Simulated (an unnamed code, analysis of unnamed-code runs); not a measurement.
# CaO (Fm-3m): V_O (F centre), q = +1

Aim: the structure, spin and electronic states of V_O (F centre) in CaO (Fm-3m) with charge +1. The model is a cell of 64 host atoms with 1 O taken out.

Method: plane-wave PAW DFT, PBEsol; relaxation and single points of a defect supercell at fixed charge in a uniform background, in the unnamed code.

**1. Starting point**

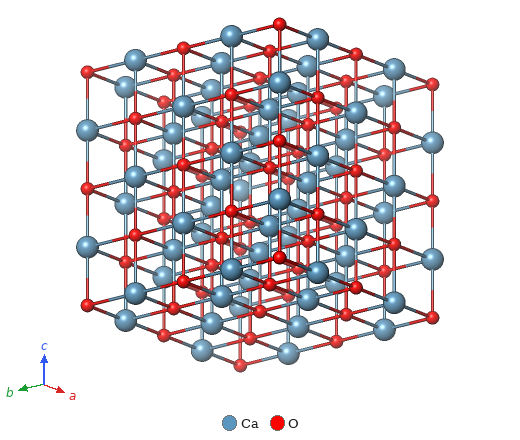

The starting structure, seen from a free direction (calcium blue, oxygen red). Some periodic images of atoms are drawn too.

The cell holds 63 atoms: 32 Ca and 31 O. Cell: a = 9.535 Å, b = 9.535 Å, c = 9.535 Å, α = 90.0°, β = 90.0°, γ = 90.0°. It derives from CaO (space group Fm-3m). Nearest the centre at fractional (0.250, 0.500, 0.500): Ca12 at 2.38 Å, Ca27 at 2.38 Å, Ca28 at 2.38 Å, Ca19 at 2.38 Å, Ca25 at 2.38 Å, Ca56 at 2.38 Å, O14 at 3.37 Å, O8 at 3.37 Å. The cell carries charge +1.

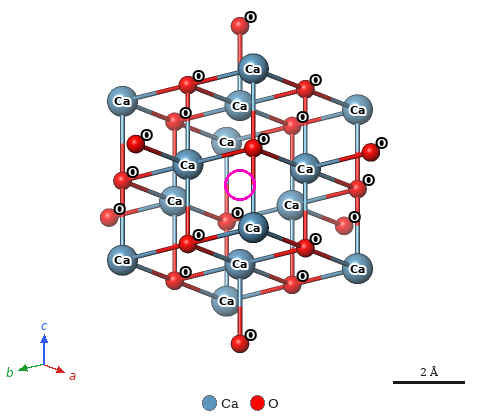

The atoms within 5 Å of the centre. A ring marks the centre wherever it is empty.

Structure file:

```xyz
63
Lattice="9.5352 0.0000 0.0000 0.0000 9.5352 0.0000 0.0000 0.0000 9.5352" Properties=species:S:1:pos:R:3 pbc="T T T"
Ca    0.0000    0.0000    0.0000
Ca    0.0000    2.3838    2.3838
Ca    2.3838    0.0000    2.3838
Ca    2.3838    2.3838    0.0000
O     0.0000    0.0000    2.3838
O     0.0000    2.3838    0.0000
O     2.3838    0.0000    0.0000
O     2.3838    2.3838    2.3838
Ca    0.0000    0.0000    4.7676
Ca    0.0000    2.3838    7.1514
Ca    2.3838    0.0000    7.1514
Ca    2.3838    2.3838    4.7676
O     0.0000    0.0000    7.1514
O     0.0000    2.3838    4.7676
O     2.3838    0.0000    4.7676
O     2.3838    2.3838    7.1514
Ca    0.0000    4.7676    0.0000
Ca    0.0000    7.1514    2.3838
Ca    2.3838    4.7676    2.3838
Ca    2.3838    7.1514    0.0000
O     0.0000    4.7676    2.3838
O     0.0000    7.1514    0.0000
O     2.3838    4.7676    0.0000
O     2.3838    7.1514    2.3838
Ca    0.0000    4.7676    4.7676
Ca    0.0000    7.1514    7.1514
Ca    2.3838    4.7676    7.1514
Ca    2.3838    7.1514    4.7676
O     0.0000    4.7676    7.1514
O     0.0000    7.1514    4.7676
O     2.3838    7.1514    7.1514
Ca    4.7676    0.0000    0.0000
Ca    4.7676    2.3838    2.3838
Ca    7.1514    0.0000    2.3838
Ca    7.1514    2.3838    0.0000
O     4.7676    0.0000    2.3838
O     4.7676    2.3838    0.0000
O     7.1514    0.0000    0.0000
O     7.1514    2.3838    2.3838
Ca    4.7676    0.0000    4.7676
Ca    4.7676    2.3838    7.1514
Ca    7.1514    0.0000    7.1514
Ca    7.1514    2.3838    4.7676
O     4.7676    0.0000    7.1514
O     4.7676    2.3838    4.7676
O     7.1514    0.0000    4.7676
O     7.1514    2.3838    7.1514
Ca    4.7676    4.7676    0.0000
Ca    4.7676    7.1514    2.3838
Ca    7.1514    4.7676    2.3838
Ca    7.1514    7.1514    0.0000
O     4.7676    4.7676    2.3838
O     4.7676    7.1514    0.0000
O     7.1514    4.7676    0.0000
O     7.1514    7.1514    2.3838
Ca    4.7676    4.7676    4.7676
Ca    4.7676    7.1514    7.1514
Ca    7.1514    4.7676    7.1514
Ca    7.1514    7.1514    4.7676
O     4.7676    4.7676    7.1514
O     4.7676    7.1514    4.7676
O     7.1514    4.7676    4.7676
O     7.1514    7.1514    7.1514
```

The host's dielectric constants go in as inputs: 3.86 for the electrons alone, 15.75 with the ions, computed on the host (DFPT, PBEsol).

The cell's shortest repeat is 9.5 Å.

Spin is on, and the cell's moment is fixed at 1 μB.

**2. Relaxing the atoms, PBEsol**

Each atom starts 0.05 Å or so off its site in a random direction: a symmetric start keeps its symmetry, and would miss off-centre moves and Jahn–Teller distortions. Forces are taken at the zone centre alone. The cell holds 1 electron fewer than the neutral one, with a uniform background that keeps it neutral on the whole. The electron count is odd, so at least one spin is unpaired; this run locks the moment at 1 μB.

The input, qp1_M1.relax_smeared/input.yaml:

```yaml
crystal:
  lattice:
    - [4.7676, 0.0, 0.0]
    - [0.0, 4.7676, 0.0]
    - [0.0, 0.0, 4.7676]
  atoms:
    - { symbol: Ca, position: [0.0, 0.0, 0.0] }
    - { symbol: Ca, position: [0.0, 0.5, 0.5] }
    - { symbol: Ca, position: [0.5, 0.0, 0.5] }
    - { symbol: Ca, position: [0.5, 0.5, 0.0] }
    - { symbol: O, position: [0.0, 0.0, 0.5] }
    - { symbol: O, position: [0.0, 0.5, 0.0] }
    - { symbol: O, position: [0.5, 0.0, 0.0] }
    - { symbol: O, position: [0.5, 0.5, 0.5] }
  supercell: [2, 2, 2]
  defects: [{ vacancy: 30 }]
total_charge: 1
basis:
  ecutwfc: 420
  xc_grid: 2
hamiltonian:
  xc: pbesol
kpoints:
  mp_grid: { grid: [1, 1, 1] }
magnetization:
  spin_polarized: true
  initial_magnetization: 1
  spin_locking: { lock_magnetization: hard }
scf:
  occupations: { method: fermi_dirac, width: 0.01 }
  max_iter: 100
output:
  forces: true
  charged_corrections: { epsilon: 3.86, static_epsilon: 15.75 }
relax:
  f_tol: 0.01
  max_steps: 80
  random_displacement: { amplitude: 0.05, seed: 7 }
checkpoint:
  write: "../qp1_M1.relax_smeared.run"
  compress: false
  write_wavefunctions: true
  write_every: 100000
```

Run with:

```console
> dft run input.yaml --threads 4 --pin off --max-ram 7536MiB --backend cpu --events-out ev --progress --plain --runs-dir out
```

Numbers of over 12 decimals in the logs are rounded to 6 here.

What it wrote:

```text
[... repeated set-up lines and file paths are left out, and long positions are rounded to six places ...]
Engine: dft, x86_64-unknown-linux-gnu
Pseudopotentials: kind: paw
Pseudopotential: Ca, paw, valence charge 10, recommended cutoff 420 eV (normal), Ca.paw
Pseudopotential: O, paw, valence charge 6, recommended cutoff 420 eV (normal), O.paw
Functional definition: PBEsol
  exchange = pbesol_x
  correlation = pbesol_c
Crystal: 63 atoms, lattice volume = 866.941 Å³
Basis set: ecut = 420 eV, 16879 PW (Γ), exchange–correlation on 128×128×128 points (8 copies of the dense FFT grid, shifted against one another)
Bands: 316, of which v1, the nominal top of the filled ones, is band 253 counted from 1 (252 counted from 0)
Symmetry: 1 space group operations
k-points: 1
Non-local potential: Ca, projectors of the file, l = 0: 3, l = 1: 2, l = 2: 2
Non-local potential: O, projectors of the file, l = 0: 2, l = 1: 2, l = 2: 1
PAW form: soft (Blöchl's): semilocal exchange-correlation on the pseudo side does not see the compensation charge
PAW frozen core: Ca, regenerated for the run's functional, and the local potential with it (the file was generated under x = pbe(κ = 0.804, μ = 0.219515), c = pbe(β = 0.066725))
PAW frozen core: O, regenerated for the run's functional, and the local potential with it (the file was generated under x = pbe(κ = 0.804, μ = 0.219515), c = pbe(β = 0.066725))
PAW one-centre angular grid: Ca, 110 points (default); XC on 64 Gauss nodes
PAW one-centre angular grid: O, 110 points (default); XC on 64 Gauss nodes
Initial density: superposition of atomic densities (chi_scale 0.1, normalization cell, long waves kept (reshape's long-wave potential 0.38 eV rms))
Starting moments: Σ|m| = 1 μB on 63 of 63 sites
Initial wavefunctions: pseudopotential atomic-orbital guess
Functional: x = pbesol(κ = 0.804, μ = 0.123457), c = pbesol(β = 0.046)
SCF iter   1: F=—  HF=-74924.075301 eV  |F-HF|=—  |Δ(HF+E_count)|=         —  Δρ=5.63e-2 (↑5.42e-2 ↓5.63e-2)  dr2=1.07e2  dr2_m=2.44e-2  M=1.000 μB ∫|m|=1.028 μB  β_m=0.30  ethr=3.10e-3  ⟨swp⟩=7.0  Hψ=2620  notcnv=0  defer=98
preconditioner: auto → Resta (q_TF=auto, 2.493 Å⁻¹)  ε∞=3.6  [insulator: Δε(μ)=1.572 eV  Ē_g=16.567 eV  σ=0.010 eV  W_gap=0.51  n_scr=250 (ndim 8)  ℏωp=26.5 eV  f_vac=0.000  D(μ)=61.77/eV (n_scr^D=690)  ε∞_Penn≈3.6]
spin=Collinear: Resta preconditioning applied to the charge; magnetization (m = ρ↑ − ρ↓) channel mixes plain (no charge-response kernel on spin).
SCF iter   2: F=—  HF=-74903.679147 eV  |F-HF|=—  |Δ(HF+E_count)|=    2.04e1  Δρ=1.89e-2 (↑1.82e-2 ↓1.89e-2)  dr2=1.31e1  dr2_m=6.88e-2  M=1.000 μB ∫|m|=1.097 μB  β_m=0.34  ethr=3.10e-3  ⟨swp⟩=4.0  Hψ=1254  notcnv=0  defer=108
SCF iter   3: F=—  HF=-74901.519727 eV  |F-HF|=—  |Δ(HF+E_count)|=    2.16e0  Δρ=1.17e-2 (↑1.11e-2 ↓1.17e-2)  dr2=5.18e0  dr2_m=2.92e-2  M=1.000 μB ∫|m|=1.076 μB  β_m=0.61  ethr=2.59e-3  ⟨swp⟩=2.5  Hψ=743  notcnv=0  defer=115
SCF iter   4: F=—  HF=-74901.120612 eV  |F-HF|=—  |Δ(HF+E_count)|=   3.99e-1  Δρ=3.74e-3 (↑3.60e-3 ↓3.74e-3)  dr2=4.01e-1  dr2_m=8.55e-4  M=1.000 μB ∫|m|=1.049 μB  β_m=0.66  ethr=1.02e-3  ⟨swp⟩=4.0  Hψ=1403  notcnv=0  defer=118
SCF iter   5: F=—  HF=-74901.163565 eV  |F-HF|=—  |Δ(HF+E_count)|=   4.30e-2  Δρ=2.01e-3 (↑1.96e-3 ↓2.01e-3)  dr2=1.26e-1  dr2_m=1.79e-4  M=1.000 μB ∫|m|=1.043 μB  β_m=0.63  ethr=7.95e-5  ⟨swp⟩=2.5  Hψ=774  notcnv=0  defer=118
SCF iter   6: F=—  HF=-74901.160858 eV  |F-HF|=—  |Δ(HF+E_count)|=   2.71e-3  Δρ=3.91e-4 (↑3.36e-4 ↓3.91e-4)  dr2=5.88e-3  dr2_m=3.06e-5  M=1.000 μB ∫|m|=1.040 μB  β_m=0.73  ethr=2.50e-5  ⟨swp⟩=2.5  Hψ=878  notcnv=0  defer=118
SCF iter   7: F=—  HF=-74901.162955 eV  |F-HF|=—  |Δ(HF+E_count)|=   2.10e-3  Δρ=1.25e-4 (↑1.16e-4 ↓1.25e-4)  dr2=6.07e-4  dr2_m=5.70e-6  M=1.000 μB ∫|m|=1.040 μB  β_m=0.79  ethr=1.17e-6  ⟨swp⟩=4.0  Hψ=821  notcnv=0  defer=117
SCF iter   8: F=—  HF=-74901.165464 eV  |F-HF|=—  |Δ(HF+E_count)|=   2.51e-3  Δρ=7.84e-5 (↑7.73e-5 ↓7.84e-5)  dr2=1.94e-4  dr2_m=8.27e-7  M=1.000 μB ∫|m|=1.040 μB  β_m=0.67  ethr=1.20e-7  ⟨swp⟩=2.5  Hψ=913  notcnv=0  defer=117
SCF iter   9: F=—  HF=-74901.165426 eV  |F-HF|=—  |Δ(HF+E_count)|=   3.81e-5  Δρ=2.24e-5 (↑1.76e-5 ↓2.24e-5)  dr2=1.70e-5  dr2_m=2.75e-7  M=1.000 μB ∫|m|=1.040 μB  β_m=0.78  ethr=3.85e-8  ⟨swp⟩=2.0  Hψ=758  notcnv=0  defer=117
SCF iter  10: F=-74901.165420 eV  HF=-74901.165421 eV  |F-HF|=5.85e-7  |Δ(HF+E_count)|=   5.06e-6  Δρ=5.01e-6 (↑4.64e-6 ↓5.01e-6)  dr2=9.82e-7  dr2_m=1.23e-8  M=1.000 μB ∫|m|=1.041 μB  ethr=4.95e-10  ⟨swp⟩=3.5  Hψ=1651  notcnv=0
SCF 1 converged in 10 iterations: F = -74901.165420 eV  dr2 = 9.82e-7
  greatest PAW one-centre occupation: 0.996 electrons in one spin orbital (limit 2), on the Ca atom at site 27 (counted from 0), in its partial waves of l = 0
relax step   1: F+E_penalty+E_count = -74901.16542032 eV  Δ(F+E_penalty+E_count) = +0.000e0 eV  max|allowed force component| = 1.840e0 eV/Å  Δτ_max = 0.0000 Å  (10 SCF iters, dr2 threshold 2.50e-6 eV, accepted)
[... the SCF cycles and remarks between the steps are left out from here to the last step ...]
relax step   2: F+E_penalty+E_count = -74902.09350240 eV  Δ(F+E_penalty+E_count) = -9.281e-1 eV  max|allowed force component| = 9.978e-1 eV/Å  Δτ_max = 0.1949 Å  (7 SCF iters, dr2 threshold 1.00e-4 eV, accepted)
relax step   3: F+E_penalty+E_count = -74902.39314378 eV  Δ(F+E_penalty+E_count) = -2.996e-1 eV  max|allowed force component| = 5.101e-2 eV/Å  Δτ_max = 0.0772 Å  (6 SCF iters, dr2 threshold 6.22e-5 eV, accepted)
relax step   4: F+E_penalty+E_count = -74902.39442442 eV  Δ(F+E_penalty+E_count) = -1.281e-3 eV  max|allowed force component| = 1.729e-3 eV/Å  Δτ_max = 0.0046 Å  (6 SCF iters, dr2 threshold 1.63e-7 eV, accepted)
iter 1 solved again at ethr=2.00e-11 eV; its pass at ethr=3.10e-3 eV (dr2=1.01e-7 eV) is discarded
SCF iter   1: F=—  HF=-74902.394424 eV  |F-HF|=—  |Δ(HF+E_count)|=         —  Δρ=1.95e-6 (↑1.94e-6 ↓1.95e-6)  dr2=1.04e-7  dr2_m=6.77e-11  M=1.000 μB ∫|m|=1.035 μB  β_m=0.30  ethr=2.00e-11  ⟨swp⟩=1.0  Hψ=1752  notcnv=0  defer=114
SCF iter   2: F=-74902.394424 eV  HF=-74902.394424 eV  |F-HF|=3.96e-9  |Δ(HF+E_count)|=   1.38e-8  Δρ=7.45e-7 (↑7.31e-7 ↓7.45e-7)  dr2=1.40e-8  dr2_m=3.69e-11  M=1.000 μB ∫|m|=1.035 μB  ethr=1.98e-11  ⟨swp⟩=1.0  Hψ=1404  notcnv=0
SCF 5 converged in 2 iterations: F = -74902.394424 eV  dr2 = 1.40e-8
relax step   5: F+E_penalty+E_count = -74902.39442448 eV  Δ(F+E_penalty+E_count) = -5.712e-8 eV  max|allowed force component| = 1.735e-3 eV/Å  Δτ_max = 0.0000 Å  (2 SCF iters, accepted)
NSCF: frozen V_eff on 1 k-points
the band table was solved once a step of the walk had ended and its energy, with any forces and stress, was formed, with the checks that follow a solve (2611 applications of the Hamiltonian). They found nothing against the state; [...]
SCF converged after 2 iterations
Magnetization: 1.0000 μB (253.0000 up, 252.0000 down)
Absolute magnetization: 1.0383 μB (∫|ρ↑−ρ↓|, with the PAW one-centre terms)
Spin contamination: 0.0020 ħ² per cell (⟨S²⟩ above its minimum at these occupations)
Per-site moments (μB) at R_I (Å): [(2.715294212310719e-5, 0.978592), (2.8500934767330965e-5, 0.982432), (0.000459154, 0.972264), [... 60 left out ...]
Free energy (F): -74902.394424 eV
Harris-Foulkes:  -74902.394424 eV  (|F-HF|=3.96e-9)
Internal energy: -74902.394424 eV  (E = F + TS)
E sigma→0 (E₀):  -74902.394424 eV
Fermi energy:    10.148069 (↑ 10.359254, ↓ 9.325888) eV
--- Per-component energies (eV) ---
  E_band       = -3140.834710
  E_kinetic    = 14397.792990
  E_local      = -28464.185894  (includes V_loc(G=0)·N_el)
  E_nonlocal   = 3562.302198
  E_hartree    = 9481.613157
  E_xc         = -6660.397302
  E_vxc        = -8423.552809  (∫ρ·V_xc dr)
  E_paw        = -31497.415750  (= ΣΔE_a)
  E_vpaw       = -3176.488817  (= ΣTr[D̂ρ^β])
  E_aug_tail   = 0.074526  (compensation charges beyond the density's cutoff)
  E_ewald      = -35727.073694
  E_core_change = 4.895343  (= ΣΔE_core)
  E_smearing   = -0.000000  (= −TS)
  E_closure    = 0.000000  (closes the sum)
  E_deformation_potential = 19.537434  (in the stress; not in F)
  Σ components = -74902.394424   (vs F -74902.394424, Δ=0.00e0)
--- Forces (eV/Å), atoms counted from 1 ---
  atom   1  Ca     0.00012038     0.00069840    -0.00002053
  atom   2  Ca    -0.00038451     0.00041417    -0.00000022
  [... 5 atoms left out ...]
  atom   8  O      0.00030335    -0.00005204    -0.00018233
  [... 3 atoms left out ...]
  atom  12  Ca    -0.00033705    -0.00144965     0.00014996
  [... 1 atom left out ...]
  atom  14  O      0.00051652    -0.00006122    -0.00023640
  [... 4 atoms left out ...]
  atom  19  Ca    -0.00044188     0.00034110    -0.00160032
  [... 5 atoms left out ...]
  atom  25  Ca    -0.00167067     0.00014345    -0.00012721
  [... 1 atom left out ...]
  atom  27  Ca     0.00047238     0.00054670     0.00169249
  atom  28  Ca    -0.00022914     0.00173281    -0.00000820
  [... 16 atoms left out ...]
  atom  45  O     -0.00014268    -0.00017260    -0.00017087
  [... 6 atoms left out ...]
  atom  52  O      0.00002752    -0.00046661     0.00010149
  [... 3 atoms left out ...]
  atom  56  Ca     0.00168562     0.00020379     0.00064338
  [... 7 atoms left out ...]
  max |Σ_I F_I| component: 1.35e-4 eV/Å
--- Charged-cell corrections in eV (Makov–Payne, q = +1.000 e, ε = 15.750) ---
  F (periodic)     = -74902.394424  (uncorrected; the corrections below are reported, never added to it)
  E_corr1          = +0.136024  (monopole, q²α_M/2εL)
  F Makov-Payne    = -74902.258400  (F + E_corr1; no measured alignment; for a localised charge, not one spread in a band: unchecked)
  no potential alignment in this run, which stands beside a crystal: run the host's input off dft write-host-input, and read the two finished runs by dft place-levels (neither reads a slab, a wire or a sheet, whose cell leaves a vacuum)
--- Band table (eV) ---
  k-point 0 ↑: bands = ["-29.6288", "-29.5869", "-29.5868", "-29.5867", [... 308 left out ...] "15.5801", "15.5854", "15.6190", "15.6191"]
  k-point 0 ↓: bands = ["-29.6069", "-29.5636", "-29.5635", "-29.5597", [... 308 left out ...] "15.5929", "15.6130", "15.6255", "15.6255"]
--- Relaxed structure (5 steps of the walk, 5 accepted, 0 SCFs on fresh bases) ---
  F+E_penalty+E_count = -74902.39442448 eV   max|allowed force component| = 1.735e-3 eV/Å
  atoms:
    - { symbol: Ca, position: [-0.000764, -0.000657, -0.000136] }
    - { symbol: Ca, position: [0.000678, 0.249566, 0.250089] }
    [... 5 atoms left out ...]
    - { symbol: O, position: [0.250440, 0.251373, 0.251893] }
    [... 3 atoms left out ...]
    - { symbol: Ca, position: [0.250452, 0.236741, 0.499865] }
    [... 1 atom left out ...]
    - { symbol: O, position: [0.002453, 0.251371, 0.499877] }
    [... 4 atoms left out ...]
    - { symbol: Ca, position: [0.250454, 0.499346, 0.237258] }
    [... 5 atoms left out ...]
    - { symbol: Ca, position: [-0.012156, 0.499347, 0.499867] }
    [... 1 atom left out ...]
    - { symbol: Ca, position: [0.250443, 0.499346, 0.762475] }
    - { symbol: Ca, position: [0.250451, 0.761953, 0.499869] }
    [... 16 atoms left out ...]
    - { symbol: O, position: [0.498430, 0.251375, 0.499875] }
    [... 6 atoms left out ...]
    - { symbol: O, position: [0.498431, 0.499365, 0.251885] }
    [... 3 atoms left out ...]
    - { symbol: Ca, position: [0.513061, 0.499347, 0.499862] }
    [... 7 atoms left out ...]
```

Elapsed: 55 s, on 4 threads of AMD EPYC 7R43, shared host; peak memory 1.8 GiB; 3.5 min of CPU time.

Step by step:

```csv
step,energy less that of the first step (eV),largest force component (eV/Å)
1,0.0000,1.8403
2,-0.9281,0.9978
3,-1.2277,0.0510
4,-1.2290,0.0017
5,-1.2290,0.0017
```

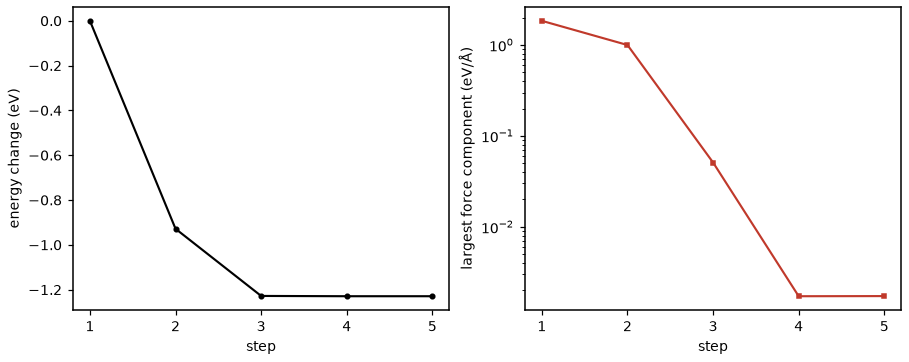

Energy and largest force along the relaxation.

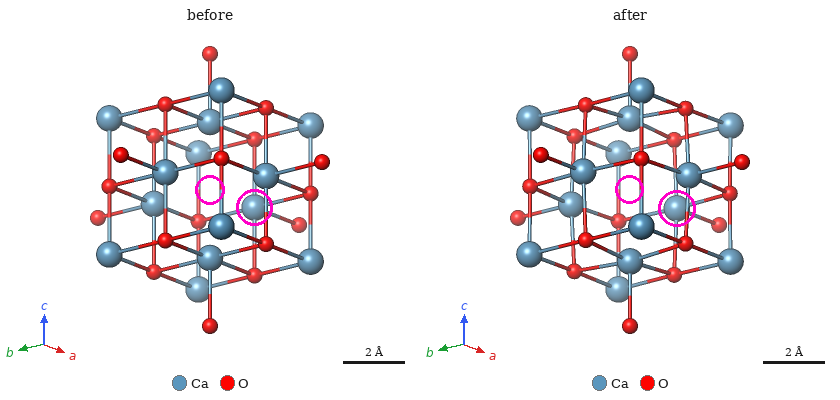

Before and after: the atoms that start within 5 Å of the centre. Ca56, which moves most, is ringed if it is among them. A ring with no atom in it marks the empty centre.

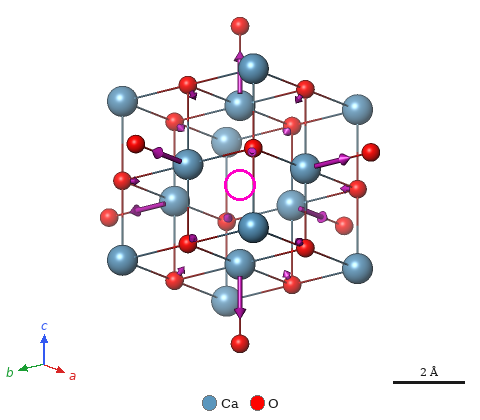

Displacements in the relaxation from the typed sites near the centre, exaggerated, the mean shift taken out; the longest in the cell stands for 0.12 Å. A ring marks the centre wherever it is empty.

The atoms that moved most (Å, from the sites as typed, ahead of the random displacement, the mean shift of all atoms taken out):

```csv
atom,dx,dy,dz,length
Ca56,0.120,0.000,0.000,0.120
Ca12,0.000,-0.120,0.000,0.120
Ca19,0.000,0.000,-0.120,0.120
Ca27,0.000,0.000,0.120,0.120
Ca25,-0.120,0.000,0.000,0.120
Ca28,0.000,0.120,0.000,0.120
O16,0.000,0.019,-0.019,0.027
O8,0.000,0.019,0.019,0.027
```

The largest force component ends at 0.0017 eV/Å, within the tolerance of 0.01 eV/Å. The energy fell by 1.23 eV, counted from the randomly displaced start.

The atoms nearest to the centre after the run:

```csv
atom,distance (Å)
Ca28,2.498
Ca25,2.500
Ca27,2.503
Ca19,2.505
Ca56,2.508
Ca12,2.510
O30,3.337
O31,3.339
O29,3.340
O24,3.341
O21,3.342
O61,3.343
O14,3.345
O60,3.346
O16,3.347
O52,3.348
```

(Part 1 of 2 ends here.)

[Logs are printed without paths, hosts, clocks, repeated set-up lines and the standing remarks that a program may print on its own settings, such as how far it seeks lower states.]

[Hosts, paths, dates, database ids (printed as entryN), source tags and the programs' standing remarks are cut or masked in the printed files.]

[A defect's name tells the site on which it was built; relaxed atoms can leave that site.]

[For some hosts the program warned that the k-mesh of the response run may be too coarse for force constants and the static dielectric constant; such warnings are not shown here.]
